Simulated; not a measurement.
**MgH2 (Pbcn): V_H, q = −1**

Aim: the structure, spin and electronic states of V_H in MgH2 (Pbcn) with charge −1. The model is a cell of 96 host atoms with 1 H taken out.

Calculated with an electronic-structure code; plane-wave PAW DFT, r2SCAN; relaxation and single points of a defect supercell at fixed charge in a uniform background.

## Step 1: The structure

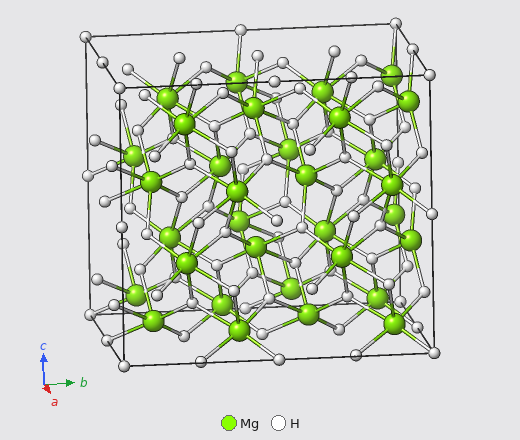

The cell as given, slightly off an axis (magnesium green, hydrogen white). Bonds to atoms that aren't drawn are left out. Some periodic images of atoms are drawn too.

The cell holds 95 atoms: 32 Mg and 63 H. Cell: a = 8.956 Å, b = 10.803 Å, c = 9.804 Å, α = 90.0°, β = 90.0°, γ = 90.0°. It derives from MgH2 (space group Pbcn). Nearest the centre at fractional (0.636, 0.445, 0.540): Mg62 at 1.91 Å, Mg49 at 1.94 Å, Mg86 at 1.99 Å, H80 at 2.49 Å, H65 at 2.63 Å, H93 at 2.71 Å, H69 at 2.71 Å, H83 at 2.72 Å. The cell carries charge −1.

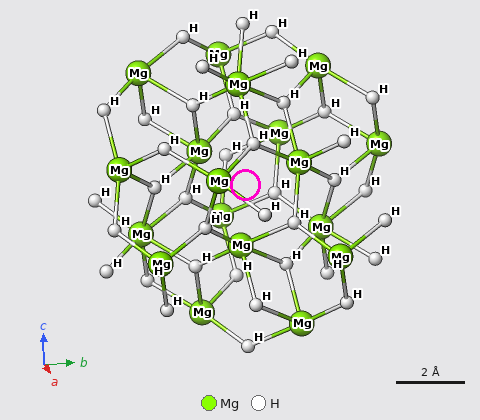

The atoms within 5 Å of the centre. A ring marks the centre wherever it is empty.

Known beforehand: the electronic dielectric constant, (4.21, 4.31, 4.31), and the static one, (11.71, 11.32, 11.39), computed on the host (DFPT, PBEsol).

The cell's shortest repeat is 9.0 Å.

## Step 2: Geometry, r2SCAN

Each atom starts 0.03 Å or so off its site in a random direction. Forces are taken at the zone centre alone. The cell holds 1 electron more than the neutral one, with a uniform background that keeps it neutral on the whole.

qm1.relax/input.yaml reads:

```yaml
crystal:
  lattice:
    - [4.47819636, 0.0, 0.0]
    - [0.0, 5.4013991, 0.0]
    - [0.0, 0.0, 4.90197395]
  atoms:
    - { symbol: Mg, position: [0.5, 0.83404754, 0.75] }
    - { symbol: Mg, position: [0.0, 0.66595246, 0.25] }
    - { symbol: Mg, position: [0.5, 0.16595246, 0.25] }
    - { symbol: Mg, position: [0.0, 0.33404754, 0.75] }
    - { symbol: H, position: [0.72799435, 0.89007645, 0.41977798] }
    - { symbol: H, position: [0.22799435, 0.60992355, 0.58022202] }
    - { symbol: H, position: [0.77200565, 0.60992355, 0.91977798] }
    - { symbol: H, position: [0.27200565, 0.89007645, 0.08022202] }
    - { symbol: H, position: [0.72799435, 0.10992355, 0.91977798] }
    - { symbol: H, position: [0.22799435, 0.39007645, 0.08022202] }
    - { symbol: H, position: [0.77200565, 0.39007645, 0.41977798] }
    - { symbol: H, position: [0.27200565, 0.10992355, 0.58022202] }
  supercell: [2, 2, 2]
  defects: [{ vacancy: 67 }]
total_charge: -1
basis:
  ecutwfc: 500
  xc_grid: 2
hamiltonian:
  xc: r2scan
kpoints:
  mp_grid: { grid: [1, 1, 1] }
scf:
  occupations: { method: fixed }
  max_iter: 100
output:
  forces: true
  charged_corrections:
    epsilon: [4.21, 4.31, 4.31]
    static_epsilon: [11.71, 11.32, 11.39]
relax:
  f_tol: 0.02
  max_steps: 80
  random_displacement: { amplitude: 0.03, seed: 8775 }
checkpoint:
  write: "../qm1.relax.run"
  compress: false
  write_wavefunctions: true
  write_every: 100000
```

On the command line:

```
> dft run input.yaml --threads 4 --pin off --max-ram 6594MiB --backend cpu --events-out ev --progress --plain --runs-dir out
```

Numbers of over 12 decimals in the logs are rounded to 6 here.

Output:

```text
[... repeated set-up lines and file paths are left out, and long positions are rounded to six places ...]
Engine: dft, aarch64-unknown-linux-gnu
Pseudopotentials: kind: paw
Pseudopotential: Mg, paw, valence charge 10, recommended cutoff 500 eV (meta_gga), Mg.paw
Pseudopotential: H, paw, valence charge 1, recommended cutoff 500 eV (meta_gga), H.paw
Functional definition: r2SCAN
  parameter k0 = 0.174
  parameter k1 = 0.065
  parameter a1 = 4.9479
  exchange = r2scan_x(k0 = k0, k1 = k1, a1 = a1)
  correlation = r2scan_c
Crystal: 95 atoms, lattice volume = 948.572 Å³
Basis set: ecut = 500 eV, 24133 PW (Γ), exchange–correlation on 144×160×144 points (8 copies of the dense FFT grid, shifted against one another)
Bands: 287, of which v1, the nominal top of the filled ones, is band 192 counted from 1 (191 counted from 0)
Symmetry: 1 space group operations
k-points: 1
Non-local potential: Mg, projectors of the file, l = 0: 3, l = 1: 2, l = 2: 1
Non-local potential: H, projectors of the file, l = 0: 2, l = 1: 1
PAW form: soft (Blöchl's): semilocal exchange-correlation on the pseudo side does not see the compensation charge
PAW frozen core: Mg, regenerated for the run's functional (the file was generated under x = pbe(κ = 0.804, μ = 0.219515), c = pbe(β = 0.066725))
PAW one-centre angular grid: Mg, 302 points (default); XC on 224 Gauss nodes
PAW one-centre angular grid: H, 302 points (default); XC on 160 Gauss nodes
Initial density: superposition of atomic densities (neutral atoms scaled as one to the charged cell's electrons: chi_scale 0, normalization atom), corrected by the library's trained network
Initial wavefunctions: pseudopotential atomic-orbital guess
Functional: x = r2scan, c = r2scan; τ floored in thin density (d = 2e-4 eV/Å³)
SCF iter   1: F=—  HF=-62666.155229 eV  |F-HF|=—  |Δ(HF+E_count)|=         —  Δρ=8.54e-3  dr2=3.08e0  dr2_τ=1.57e-1  ethr=1.77e-3  ⟨swp⟩=4.0  Hψ=805  notcnv=0  defer=87
preconditioner: auto → Resta (q_TF=auto, 2.347 Å⁻¹)  ε∞=2.3  [insulator: Δε(μ)=1.678 eV  Ē_g=11.769 eV  n_scr=208 (ndim 8)  ℏωp=13.6 eV  f_vac=0.000  ε∞_Penn≈2.3]
SCF iter   2: F=—  HF=-62666.289801 eV  |F-HF|=—  |Δ(HF+E_count)|=   1.35e-1  Δρ=5.51e-3  dr2=6.98e-1  dr2_τ=2.21e-3  ethr=8.02e-4  ⟨swp⟩=2.0  Hψ=347  notcnv=0  defer=89
SCF iter   3: F=—  HF=-62666.178926 eV  |F-HF|=—  |Δ(HF+E_count)|=   1.11e-1  Δρ=1.14e-3  dr2=2.30e-2  dr2_τ=3.14e-4  ethr=1.82e-4  ⟨swp⟩=3.0  Hψ=372  notcnv=0  defer=93
SCF iter   4: F=—  HF=-62666.181491 eV  |F-HF|=—  |Δ(HF+E_count)|=   2.57e-3  Δρ=3.85e-4  dr2=4.24e-3  dr2_τ=2.24e-5  ethr=5.99e-6  ⟨swp⟩=3.0  Hψ=261  notcnv=0  defer=93
SCF iter   5: F=—  HF=-62666.181335 eV  |F-HF|=—  |Δ(HF+E_count)|=   1.56e-4  Δρ=9.15e-5  dr2=9.25e-5  dr2_τ=1.20e-6  ethr=1.10e-6  ⟨swp⟩=2.0  Hψ=354  notcnv=0  defer=93
SCF iter   6: F=—  HF=-62666.181416 eV  |F-HF|=—  |Δ(HF+E_count)|=   8.11e-5  Δρ=2.50e-5  dr2=1.08e-5  dr2_τ=5.85e-8  ethr=2.60e-9  ⟨swp⟩=7.0  Hψ=741  notcnv=0
SCF iter   7: F=-62666.181422 eV  HF=-62666.181422 eV  |F-HF|=1.27e-8  |Δ(HF+E_count)|=   6.11e-6  Δρ=4.25e-6  dr2=3.87e-7  dr2_τ=2.58e-9  ethr=2.60e-9  ⟨swp⟩=5.0  Hψ=682  notcnv=0
SCF 1 converged in 7 iterations: F = -62666.181422 eV  dr2 = 3.87e-7
  greatest PAW one-centre occupation: 1.000 electrons in one spin orbital (limit 2), on the Mg atom at site 12 (counted from 0), in its partial waves of l = 0
relax step   1: F+E_penalty+E_count = -62666.18142217 eV  Δ(F+E_penalty+E_count) = +0.000e0 eV  max|allowed force component| = 9.609e-1 eV/Å  Δτ_max = 0.0000 Å  (7 SCF iters, dr2 threshold 1.00e-5 eV, accepted)
[... the SCF cycles and remarks between the steps are left out from here to the last step ...]
relax step   2: F+E_penalty+E_count = -62666.86866244 eV  Δ(F+E_penalty+E_count) = -6.872e-1 eV  max|allowed force component| = 2.511e-1 eV/Å  Δτ_max = 0.1947 Å  (5 SCF iters, dr2 threshold 5.77e-5 eV, accepted)
relax step   3: F+E_penalty+E_count = -62666.95224336 eV  Δ(F+E_penalty+E_count) = -8.358e-2 eV  max|allowed force component| = 8.107e-2 eV/Å  Δτ_max = 0.1203 Å  (5 SCF iters, dr2 threshold 3.94e-6 eV, accepted)
relax step   4: F+E_penalty+E_count = -62666.95744158 eV  Δ(F+E_penalty+E_count) = -5.198e-3 eV  max|allowed force component| = 3.643e-2 eV/Å  Δτ_max = 0.0250 Å  (5 SCF iters, dr2 threshold 4.49e-7 eV, accepted)
SCF iter   1: F=—  HF=-62666.956997 eV  |F-HF|=—  |Δ(HF+E_count)|=         —  Δρ=5.86e-4  dr2=3.84e-3  dr2_τ=1.82e-3  ethr=7.18e-6  ⟨swp⟩=5.0  Hψ=548  notcnv=0  defer=92
SCF iter   2: F=—  HF=-62666.958879 eV  |F-HF|=—  |Δ(HF+E_count)|=   1.88e-3  Δρ=3.08e-4  dr2=8.73e-4  dr2_τ=8.63e-6  ethr=1.00e-6  ⟨swp⟩=2.0  Hψ=467  notcnv=0  defer=93
SCF iter   3: F=—  HF=-62666.958776 eV  |F-HF|=—  |Δ(HF+E_count)|=   1.03e-4  Δρ=3.67e-5  dr2=1.44e-5  dr2_τ=2.82e-7  ethr=2.27e-7  ⟨swp⟩=2.0  Hψ=260  notcnv=0  defer=89
SCF iter   4: F=—  HF=-62666.959127 eV  |F-HF|=—  |Δ(HF+E_count)|=   3.51e-4  Δρ=7.79e-6  dr2=7.40e-7  dr2_τ=2.19e-8  ethr=3.75e-9  ⟨swp⟩=2.0  Hψ=362  notcnv=0  defer=87
SCF iter   5: F=-62666.959127 eV  HF=-62666.959127 eV  |F-HF|=3.48e-8  |Δ(HF+E_count)|=   2.11e-7  Δρ=2.11e-6  dr2=2.99e-8  dr2_τ=8.27e-10  ethr=2.60e-11  ⟨swp⟩=4.0  Hψ=730  notcnv=0
SCF 5 converged in 5 iterations: F = -62666.959127 eV  dr2 = 2.99e-8
relax step   5: F+E_penalty+E_count = -62666.95912711 eV  Δ(F+E_penalty+E_count) = -1.686e-3 eV  max|allowed force component| = 1.685e-2 eV/Å  Δτ_max = 0.0172 Å  (5 SCF iters, accepted)
NSCF: frozen V_eff on 1 k-points
the band table was solved once a step of the walk had ended and its energy, with any forces and stress, was formed, with the checks that follow a solve (1313 applications of the Hamiltonian). They found nothing against the state; [...]
iter 1 solved again at ethr=7.80e-12 eV; its pass at ethr=3.10e-3 eV (dr2=2.99e-8 eV) is discarded
SCF iter   1: F=—  HF=-62666.959127 eV  |F-HF|=—  |Δ(HF+E_count)|=         —  Δρ=2.11e-6  dr2=2.99e-8  dr2_τ=8.27e-10  ethr=7.80e-12  ⟨swp⟩=1.0  Hψ=800  notcnv=0
SCF iter   2: F=-62666.959127 eV  HF=-62666.959127 eV  |F-HF|=1.48e-8  |Δ(HF+E_count)|=   2.41e-8  Δρ=1.27e-6  dr2=1.24e-8  dr2_τ=2.76e-10  ethr=7.79e-12  ⟨swp⟩=3.0  Hψ=484  notcnv=0
SCF 6 converged in 2 iterations: F = -62666.959127 eV  dr2 = 1.24e-8
NSCF: frozen V_eff on 1 k-points
the band table was solved once a step of the walk had ended and its energy, with any forces and stress, was formed, with the checks that follow a solve (855 applications of the Hamiltonian). They found nothing against the state; [...]
SCF converged after 2 iterations
Free energy (F): -62666.959127 eV
Harris-Foulkes:  -62666.959127 eV  (|F-HF|=1.48e-8)
Internal energy: -62666.959127 eV  (E = F + TS)
E sigma→0 (E₀):  -62666.959127 eV
Fermi energy:    4.645363 eV
--- Per-component energies (eV) ---
  E_band       = -12421.075329
  E_kinetic    = 3333.328526
  E_local      = -54733.127233  (includes V_loc(G=0)·N_el)
  E_nonlocal   = 3149.649506
  E_hartree    = 19619.078604
  E_xc         = -1476.733187
  E_vxc        = -2096.983751  (∫ρ·V_xc dr)
  E_paw        = -9511.730022  (= ΣΔE_a)
  E_vpaw       = -1425.753329  (= ΣTr[D̂ρ^β])
  E_aug_tail   = -0.029278  (compensation charges beyond the density's cutoff)
  E_vtau       = 113.682457  (kinetic-family band-sum trace: ∫τ·v_τ [+ j·A + Jᵃ·Aᵃ] dr)
  E_ewald      = -23046.557382
  E_core_change = -0.838661  (= ΣΔE_core)
  E_smearing   = -0.000000  (= −TS)
  E_closure    = 0.000000  (closes the sum)
  E_deformation_potential = -10.280187  (in the stress; not in F)
  Σ components = -62666.959127   (vs F -62666.959127, Δ=0.00e0)
--- Forces (eV/Å), atoms counted from 1 ---
  atom   1  Mg    -0.00557716    -0.00095123    -0.00526477
  atom   2  Mg     0.00362907    -0.00184847    -0.00064677
  [... 4 atoms left out ...]
  atom   7  H      0.00413227     0.00657321     0.00525791
  [... 41 atoms left out ...]
  atom  49  Mg     0.00395882    -0.00375795    -0.01685442
  [... 12 atoms left out ...]
  atom  62  Mg    -0.00747960    -0.00608917     0.00657294
  [... 2 atoms left out ...]
  atom  65  H     -0.00063439    -0.00057011    -0.00815437
  [... 3 atoms left out ...]
  atom  69  H      0.00042147     0.00173248     0.00072285
  [... 10 atoms left out ...]
  atom  80  H     -0.00319606    -0.00396078     0.00538974
  [... 2 atoms left out ...]
  atom  83  H     -0.00396598    -0.00112896     0.00634928
  [... 2 atoms left out ...]
  atom  86  Mg     0.00607590     0.01052249     0.01174743
  [... 6 atoms left out ...]
  atom  93  H     -0.00091484    -0.00409591    -0.00242464
  [... 1 atom left out ...]
  atom  95  H      0.00085206    -0.00017940    -0.00421804
  max |Σ_I F_I| component: 5.47e-4 eV/Å
--- Charged-cell corrections in eV (Makov–Payne, q = -1.000 e, ε = [11.710, 11.320, 11.390]) ---
  F (periodic)     = -62666.959127  (uncorrected; the corrections below are reported, never added to it)
  E_corr1          = +0.179287  (monopole, q²α_M/2ε̄L, of the cell on which ε is isotropic)
  F Makov-Payne    = -62666.779840  (F + E_corr1; no measured alignment; for a localised charge, not one spread in a band: unchecked)
  no potential alignment in this run, which stands beside a crystal: run the host's input off dft write-host-input, and read the two finished runs by dft place-levels (neither reads a slab, a wire or a sheet, whose cell leaves a vacuum)
--- Band table (eV) ---
  k-point 0: bands = ["-74.5968", "-74.5877", "-74.5862", "-74.5819", [... 279 left out ...] "14.0486", "14.0757", "14.1528", "14.2030"]
--- Relaxed structure (5 steps of the walk, 5 accepted, 0 SCFs on fresh bases) ---
  F+E_penalty+E_count = -62666.95912711 eV   max|allowed force component| = 1.685e-2 eV/Å
  atoms:
    - { symbol: Mg, position: [0.249366, 0.416536, 0.375570] }
    - { symbol: Mg, position: [-0.002278, 0.333963, 0.126904] }
    [... 4 atoms left out ...]
    - { symbol: H, position: [0.384793, 0.304193, 0.457556] }
    [... 41 atoms left out ...]
    - { symbol: Mg, position: [0.739674, 0.417768, 0.387115] }
    [... 12 atoms left out ...]
    - { symbol: Mg, position: [0.519713, 0.351450, 0.615514] }
    [... 2 atoms left out ...]
    - { symbol: H, position: [0.874597, 0.449278, 0.722345] }
    [... 3 atoms left out ...]
    - { symbol: H, position: [0.613483, 0.192139, 0.539093] }
    [... 10 atoms left out ...]
    - { symbol: H, position: [0.864810, 0.559067, 0.456479] }
    [... 2 atoms left out ...]
    - { symbol: H, position: [0.636691, 0.557083, 0.289671] }
    [... 2 atoms left out ...]
    - { symbol: Mg, position: [0.742079, 0.573633, 0.621988] }
    [... 6 atoms left out ...]
    - { symbol: H, position: [0.615515, 0.700273, 0.541479] }
    [... 1 atom left out ...]
    - { symbol: H, position: [0.639417, 0.557854, 0.797297] }
```

The job ended after 65 s (4 threads of Arm Neoverse V1, shared host; peak memory 1.5 GiB).

Step by step:

```
step  energy less that of the first step (eV)  largest force component (eV/Å)
   1                                   0.0000                          0.9609
   2                                  -0.6872                          0.2511
   3                                  -0.7708                          0.0811
   4                                  -0.7760                          0.0364
   5                                  -0.7777                          0.0168
```

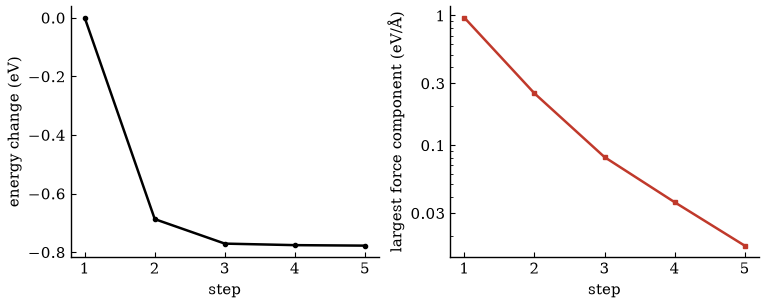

Energy and largest force along the relaxation.

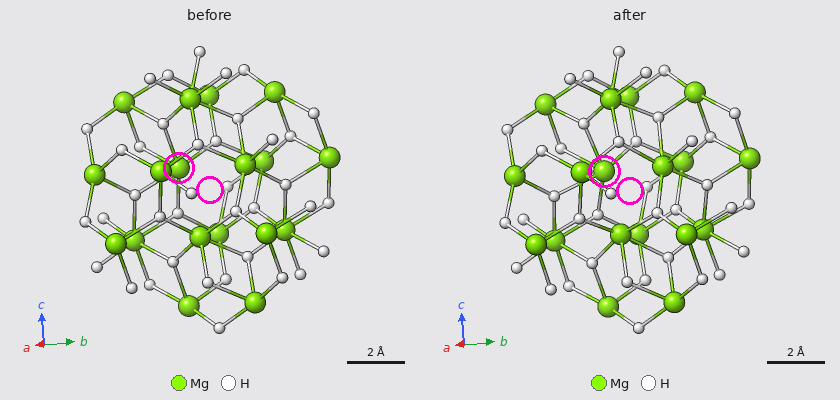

Before and after: the atoms that start within 5 Å of the centre. Mg62, which moves most, is ringed if it is among them. A ring with no atom in it marks the empty centre.

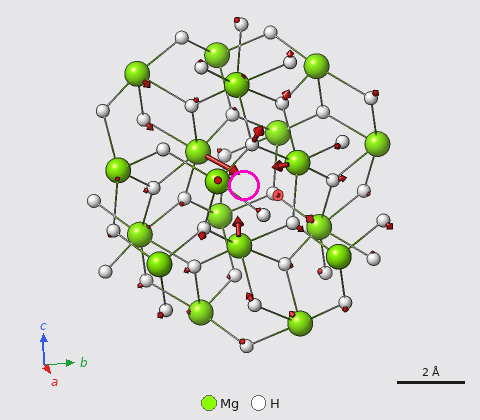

Displacements in the relaxation from the typed sites near the centre, exaggerated, the mean shift taken out; the longest in the cell stands for 0.28 Å. A ring marks the centre wherever it is empty.

The atoms that moved most (Å, from the sites as typed, ahead of the random displacement, the mean shift of all atoms taken out):

```
atom      dx      dy      dz  length
Mg62   0.177   0.198  -0.095   0.282
 H65   0.096   0.044   0.121   0.160
Mg49  -0.092   0.006   0.117   0.149
Mg86  -0.070  -0.103  -0.031   0.128
 H33  -0.099   0.054  -0.040   0.119
 H95   0.031   0.030   0.069   0.081
Mg75   0.028  -0.049   0.049   0.075
Mg64  -0.009   0.044  -0.051   0.068
```

The largest force component ends at 0.0168 eV/Å, within the tolerance of 0.02 eV/Å. The energy fell by 0.78 eV, counted from the randomly displaced start.

Neighbours of the ideal centre at the end:

```
atom  distance (Å)
Mg62         1.629
Mg49         1.789
Mg86         1.865
 H80         2.528
 H83         2.737
 H69         2.739
 H93         2.763
 H65         2.786
 H95         2.801
  H7         2.834
```

[end of part 1 of 3]

[Logs are printed without paths, hosts, clocks, repeated set-up lines and the standing remarks that a program may print on its own settings, such as how far it seeks lower states.]

[Hosts, paths, dates, database ids (printed as entryN), source tags and the programs' standing remarks are cut or masked in the printed files.]

[A defect's name tells the site on which it was built; relaxed atoms can leave that site.]

[For some hosts the program warned that the k-mesh of the response run may be too coarse for force constants and the static dielectric constant; such warnings are not shown here.]
